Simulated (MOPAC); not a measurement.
# C11H16 (4-tert-butyltoluene) at AM1

Aim: the adiabatic ionisation energy of C11H16 (4-tert-butyltoluene) at AM1, from 2 runs. 

The results are computed with MOPAC 23.2.5.

13 further runs of the same task are left out: 1 that didn't finish, 12 set aside as unsound or not needed.

**Experimental background.**

CRC Handbook of Chemistry and Physics quotes, for the gas at 298.15 K: heat of formation -13.6 kcal/mol.

How close the calculation comes is told below.

## Step 1: The molecule

C11H16: 27 atoms, total charge 0, spin state singlet. SMILES: `Cc1ccc(C(C)(C)C)cc1`. All atoms were displaced at random from a relaxed shape. The run starts from this shape.

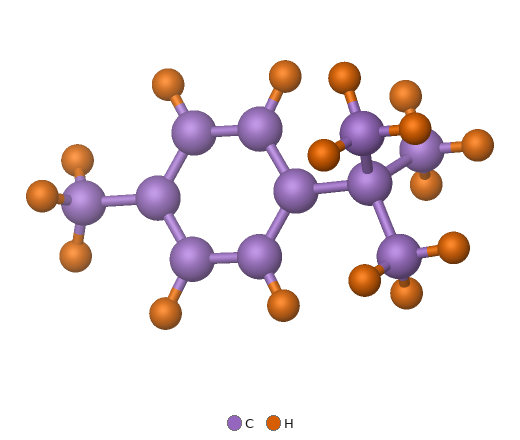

The structure, seen from a chosen angle (carbon purple, hydrogen orange).

## Step 2: A geometry optimisation at AM1

calc.mop

```
AM1 GNORM=0.05 DISP PRECISE CYCLES=300 EF BONDS AUX(PRECISION=9) THREADS=1
AM1 optimise

C     -0.219461 +1    -4.118995 +1    -0.218305 +1
C     -0.127828 +1    -2.620231 +1    -0.111675 +1
C     -1.100005 +1    -1.900131 +1     0.544852 +1
C     -1.074529 +1    -0.518240 +1     0.624136 +1
C     -0.035150 +1     0.207083 +1     0.048448 +1
C      0.076083 +1     1.716947 +1     0.091417 +1
C      0.075545 +1     2.242824 +1    -1.322740 +1
C      1.390187 +1     2.079469 +1     0.780159 +1
C     -1.089285 +1     2.346382 +1     0.854975 +1
C      0.939238 +1    -0.541838 +1    -0.629798 +1
C      0.907057 +1    -1.908718 +1    -0.678494 +1
H     -0.748553 +1    -4.544459 +1     0.653437 +1
H     -0.755083 +1    -4.402094 +1    -1.104796 +1
H      0.780217 +1    -4.546953 +1    -0.261904 +1
H     -1.963208 +1    -2.424990 +1     1.021513 +1
H     -1.849920 +1    -0.014811 +1     1.145396 +1
H      0.918900 +1     1.892777 +1    -1.935166 +1
H     -0.841920 +1     1.967805 +1    -1.843579 +1
H      0.111350 +1     3.350731 +1    -1.319467 +1
H      1.470809 +1     3.207964 +1     0.842217 +1
H      1.413813 +1     1.676919 +1     1.786055 +1
H      2.247912 +1     1.724388 +1     0.231758 +1
H     -1.108783 +1     2.013138 +1     1.880207 +1
H     -2.029168 +1     2.140208 +1     0.378255 +1
H     -0.954787 +1     3.451402 +1     0.870169 +1
H      1.775785 +1    -0.046248 +1    -1.093564 +1
H      1.678893 +1    -2.459297 +1    -1.189039 +1
```

Run with:

```bash
$ mopac calc.mop
```

calc.out:

```text
MOPAC v23.2.5
AM1 CALCULATION RESULTS
[...]
 *  GNORM      - EXIT WHEN GRADIENT NORM DROPS BELOW 0.050
[...]
           Empirical Formula: C11 H16  =    27 atoms
      MOLECULAR POINT GROUP   :   C1
[...]
 CYCLE:     1 TIME:   0.008 TIME LEFT:  2.00D  GRAD.:   148.983 HEAT:  4.390800
[...]
 CYCLE:    66 TIME:   0.004 TIME LEFT:  2.00D  GRAD.:     0.046 HEAT: -4.129323
[...]
     SCF FIELD WAS ACHIEVED
[...]
                              SUM =         -4.12932 KCAL/MOL = FINAL HEAT OF FORMATION
          TOTAL ENERGY            =      -1629.16074 EV
          ELECTRONIC ENERGY       =      -9417.43311 EV
          CORE-CORE REPULSION     =       7788.27236 EV
          COSMO AREA              =        202.49 SQUARE ANGSTROMS
          COSMO VOLUME            =        215.01 CUBIC ANGSTROMS
          GRADIENT NORM           =          0.04589          =       0.00883 PER ATOM
          IONIZATION POTENTIAL    =          9.083813 EV
          HOMO LUMO ENERGIES (EV) =         -9.084  0.526
          NO. OF FILLED LEVELS    =         30
          MOLECULAR WEIGHT        =        148.2474         POINT GROUP:  C1
[...]
              NET ATOMIC CHARGES AND DIPOLE CONTRIBUTIONS
  ATOM NO.   TYPE          CHARGE      No. of ELECS.   s-Pop       p-Pop
    1          C          -0.177622        4.1776     1.21353     2.96410
    2          C          -0.073499        4.0735     1.19782     2.87568
    3          C          -0.130863        4.1309     1.21790     2.91296
    4          C          -0.124257        4.1243     1.21756     2.90670
    5          C          -0.062059        4.0621     1.20326     2.85880
    6          C          -0.016400        4.0164     1.18936     2.82704
    7          C          -0.202466        4.2025     1.22990     2.97257
    8          C          -0.202478        4.2025     1.22989     2.97259
    9          C          -0.204963        4.2050     1.22906     2.97590
   10          C          -0.125624        4.1256     1.21820     2.90742
   11          C          -0.129965        4.1300     1.21739     2.91257
   12          H           0.081088        0.9189     0.91891
[...]
 DIPOLE           X         Y         Z       TOTAL
 POINT-CHG.    -0.019     0.067    -0.022     0.073
 HYBRID         0.009    -0.019    -0.015     0.026
 SUM           -0.009     0.048    -0.038     0.061
[...]
 * JOB ENDED NORMALLY *
[...]
```

Wall time 0.34 s (1 thread of AMD EPYC 9R45 (Zen 5), shared host).

Steps, from the record of the run:

| step | energy from the first frame kept (eV) | largest force (eV/Å) |
| --- | --- | --- |
| 0 | 0.0000 | 2.0797 |
| 3 | -0.2984 | 1.3154 |
| 6 | -0.3633 | 0.2298 |
| 9 | -0.3656 | 0.2063 |
| 12 | -0.3675 | 0.1054 |
| 15 | -0.3685 | 0.0741 |
| 18 | -0.3686 | 0.1025 |
| 21 | -0.3690 | 0.0255 |
| 24 | -0.3688 | 0.0848 |
| 27 | -0.3692 | 0.0219 |
| 30 | -0.3692 | 0.0362 |
| 33 | -0.3693 | 0.0081 |
| 36 | -0.3694 | 0.0107 |
| 39 | -0.3694 | 0.0049 |
| 42 | -0.3694 | 0.0040 |
| 45 | -0.3694 | 0.0045 |
| 48 | -0.3694 | 0.0031 |
| 51 | -0.3695 | 0.0032 |
| 54 | -0.3695 | 0.0019 |
| 57 | -0.3695 | 0.0011 |
| 60 | -0.3695 | 0.0011 |
| 63 | -0.3695 | 0.0013 |
| 65 | -0.3695 | 0.0009 |

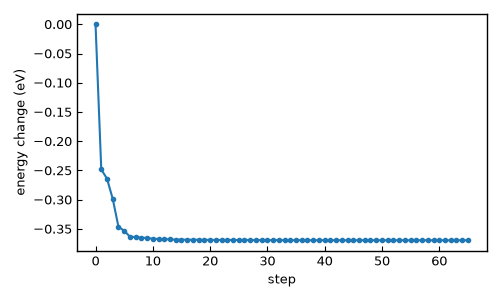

Energy along the run.

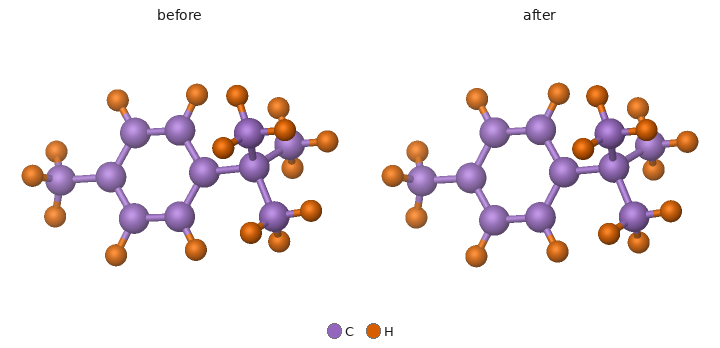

Before and after, at one scale.

After the run. Some bond lengths: C1–C2 1.480 Å, C2–C3 1.398 Å, C3–C4 1.394 Å, C4–C5 1.399 Å, C5–C6 1.506 Å, C6–C7 1.527 Å, C6–C8 1.527 Å, C6–C9 1.524 Å, C5–C10 1.404 Å, C2–C11 1.400 Å, C10–C11 1.391 Å, C1–H12 1.118 Å, C1–H13 1.119 Å, C1–H14 1.118 Å, C3–H15 1.100 Å, C4–H16 1.100 Å. Some angles: C1–C2–C3 120.7°, C1–C2–C11 120.5°, C3–C2–C11 118.8°, C2–C3–C4 120.7°, C3–C4–C5 120.8°, C4–C5–C6 122.5°, C4–C5–C10 118.3°, C6–C5–C10 119.2°, C5–C6–C7 109.4°, C5–C6–C8 109.4°.

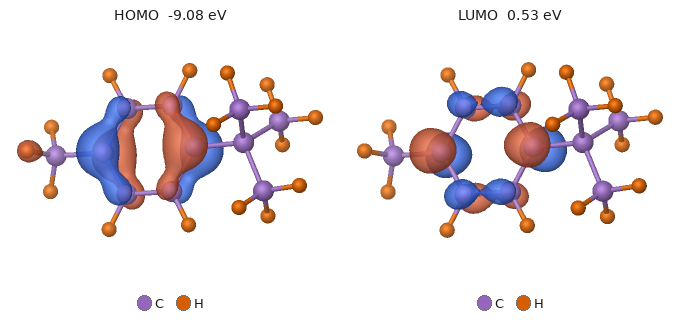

Frontier orbitals of this run, surfaces at ±0.2 Å^-3/2.

## Step 3: The doublet cation: a geometry optimisation at AM1

calc.mop

```
CYCLES=300 DOUBLET GNORM=0.05 DISP UHF CHARGE=1 AM1 AUX(PRECISION=9) THREADS=1
C11H16 optimise

C     -0.214693 +1    -4.096642 +1    -0.201378 +1
C     -0.143914 +1    -2.620721 +1    -0.111125 +1
C     -1.134779 +1    -1.898462 +1     0.559874 +1
C     -1.076150 +1    -0.507400 +1     0.632188 +1
C     -0.024475 +1     0.196324 +1     0.035794 +1
C      0.076611 +1     1.697556 +1     0.090153 +1
C      0.073528 +1     2.257390 +1    -1.330254 +1
C      1.377747 +1     2.093463 +1     0.783833 +1
C     -1.080407 +1     2.331108 +1     0.853010 +1
C      0.968946 +1    -0.533416 +1    -0.635423 +1
C      0.911493 +1    -1.921267 +1    -0.708428 +1
H     -0.753509 +1    -4.526832 +1     0.678439 +1
H     -0.765079 +1    -4.396242 +1    -1.129057 +1
H      0.808732 +1    -4.544421 +1    -0.243030 +1
H     -1.970071 +1    -2.432601 +1     1.037073 +1
H     -1.875803 +1     0.024131 +1     1.169487 +1
H      0.941769 +1     1.863973 +1    -1.910486 +1
H     -0.867642 +1     1.970012 +1    -1.856449 +1
H      0.141832 +1     3.371408 +1    -1.300277 +1
H      1.461314 +1     3.205908 +1     0.829520 +1
H      1.399380 +1     1.689387 +1     1.823799 +1
H      2.258312 +1     1.693837 +1     0.226903 +1
H     -1.100438 +1     1.970136 +1     1.908996 +1
H     -2.054125 +1     2.088220 +1     0.364453 +1
H     -0.960050 +1     3.441782 +1     0.863690 +1
H      1.808042 +1    -0.003919 +1    -1.112196 +1
H      1.701023 +1    -2.474488 +1    -1.238516 +1
```

Run with:

```bash
$ mopac calc.mop
```

calc.out:

```text
MOPAC v23.2.5
AM1 CALCULATION RESULTS
[...]
 *  GNORM      - EXIT WHEN GRADIENT NORM DROPS BELOW 0.050
[...]
           Empirical Formula: C11 H16  =    27 atoms
      MOLECULAR POINT GROUP   :   C1
[...]
 CYCLE:     1 TIME:   0.016 TIME LEFT:  2.00D  GRAD.:   138.975 HEAT:  193.4283
[...]
 CYCLE:    57 TIME:   0.004 TIME LEFT:  2.00D  GRAD.:     0.050 HEAT:  189.6383
[...]
     SCF FIELD WAS ACHIEVED
[...]
                              SUM =        189.63826 KCAL/MOL = FINAL HEAT OF FORMATION
          TOTAL ENERGY            =      -1620.75819 EV
          ELECTRONIC ENERGY       =      -9392.10251 EV
          CORE-CORE REPULSION     =       7771.34432 EV
          COSMO AREA              =        203.57 SQUARE ANGSTROMS
          COSMO VOLUME            =        216.21 CUBIC ANGSTROMS
          GRADIENT NORM           =          0.04989          =       0.00960 PER ATOM
          IONIZATION POTENTIAL    =         14.510869 EV
          ALPHA SOMO LUMO (EV)    =        -14.511 -5.663
          BETA  SOMO LUMO (EV)    =        -15.159 -7.705
          NO. OF ALPHA ELECTRONS  =         30
          NO. OF BETA  ELECTRONS  =         29
          MOLECULAR WEIGHT        =        148.2474         POINT GROUP:  C1
[...]
              NET ATOMIC CHARGES AND DIPOLE CONTRIBUTIONS
  ATOM NO.   TYPE          CHARGE      No. of ELECS.   s-Pop       p-Pop
    1          C          -0.244613        4.2446     1.22255     3.02207
    2          C           0.118651        3.8813     1.23386     2.64748
    3          C          -0.095168        4.0952     1.23621     2.85896
    4          C          -0.107085        4.1071     1.23442     2.87267
    5          C           0.136110        3.8639     1.24719     2.61670
    6          C          -0.062343        4.0623     1.20103     2.86131
    7          C          -0.211462        4.2115     1.23285     2.97861
    8          C          -0.211298        4.2113     1.23291     2.97839
    9          C          -0.222423        4.2224     1.23088     2.99155
   10          C          -0.092768        4.0928     1.23636     2.85641
   11          C          -0.113026        4.1130     1.23360     2.87943
   12          H           0.138999        0.8610     0.86100
[...]
 DIPOLE           X         Y         Z       TOTAL
 POINT-CHG.    -0.247    -3.763    -0.335     3.786
 HYBRID        -0.013    -0.211    -0.023     0.212
 SUM           -0.260    -3.974    -0.358     3.998
[...]
                    (S**2)  =    0.790398
[...]
 * JOB ENDED NORMALLY *
[...]
```

It took 0.34 s on 1 thread of AMD EPYC 9R45 (Zen 5), shared host.

Steps, from the record of the run:

| step | energy from the first frame kept (eV) | largest force (eV/Å) |
| --- | --- | --- |
| 0 | 0.0000 | 2.6838 |
| 3 | -0.1556 | 0.5331 |
| 6 | -0.1619 | 0.2789 |
| 9 | -0.1636 | 0.0521 |
| 12 | -0.1638 | 0.0885 |
| 15 | -0.1641 | 0.0438 |
| 18 | -0.1638 | 0.1054 |
| 21 | -0.1642 | 0.0372 |
| 24 | -0.1639 | 0.1216 |
| 27 | -0.1642 | 0.0246 |
| 30 | -0.1643 | 0.0120 |
| 33 | -0.1643 | 0.0112 |
| 36 | -0.1643 | 0.0043 |
| 39 | -0.1643 | 0.0050 |
| 42 | -0.1643 | 0.0015 |
| 45 | -0.1643 | 0.0010 |
| 48 | -0.1643 | 0.0012 |
| 51 | -0.1643 | 0.0023 |
| 54 | -0.1644 | 0.0010 |
| 56 | -0.1644 | 0.0010 |

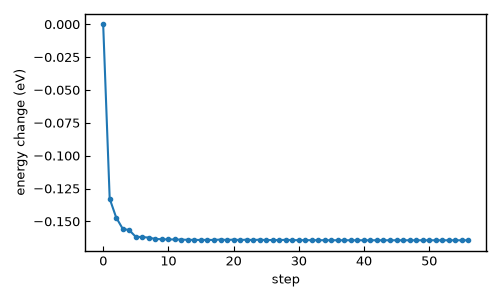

Energy along the run.

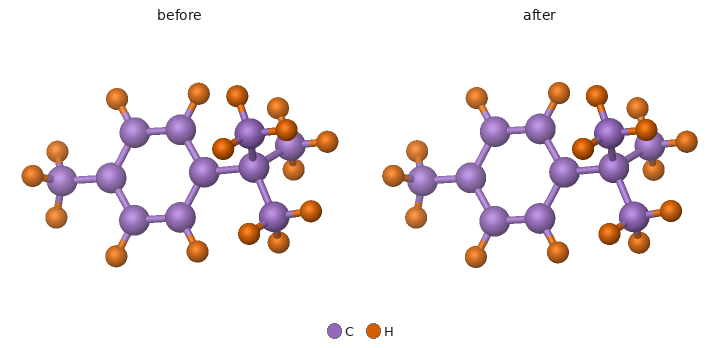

Before and after, at one scale.

After the run. Some bond lengths: C1–C2 1.461 Å, C2–C3 1.433 Å, C3–C4 1.370 Å, C4–C5 1.430 Å, C5–C6 1.493 Å, C6–C7 1.531 Å, C6–C8 1.532 Å, C6–C9 1.523 Å, C5–C10 1.437 Å, C2–C11 1.430 Å, C10–C11 1.369 Å, C1–H12 1.121 Å, C1–H13 1.129 Å, C1–H14 1.121 Å, C3–H15 1.106 Å, C4–H16 1.107 Å. Some angles: C1–C2–C3 120.7°, C1–C2–C11 120.8°, C3–C2–C11 118.5°, C2–C3–C4 120.8°, C3–C4–C5 121.0°, C4–C5–C6 122.6°, C4–C5–C10 118.0°, C6–C5–C10 119.4°, C5–C6–C7 108.8°, C5–C6–C8 108.8°.

## Step 4: Results

At AM1:

| quantity | value |
| --- | --- |
| run 1, AM1: total energy at the end | -59.87055 Eh |
| run 1, AM1: dipole moment | 0.06 D |
| run 1, AM1: HOMO energy | -9.08 eV |
| run 1, AM1: LUMO energy | 0.53 eV |
| run 1, AM1: HOMO–LUMO gap | 9.61 eV |
| run 1, AM1: heat of formation | -4.1 kcal/mol |
| doublet cation: total energy at the end | -59.56176 Eh |
| doublet cation: HOMO energy (over α and β) | -14.51 eV |
| doublet cation: LUMO energy (over α and β) | -7.71 eV |
| doublet cation: heat of formation | 189.6 kcal/mol |
| doublet cation: ⟨S²⟩ | 0.790 |
| adiabatic ionisation energy (to the doublet cation, no zero-point term) | 8.403 eV |

The adiabatic ionisation energy (to the doublet cation, no zero-point term) is 8.40 eV (811 kJ/mol). The optimisation (run 1, AM1) took 65 steps and changed the energy by -0.369 eV. The measured heat of formation at 298 K is -13.6 kcal/mol (CRC Handbook of Chemistry and Physics); the method is off by +9.5 kcal/mol. The optimisation (doublet cation) took 56 steps and changed the energy by -0.164 eV.
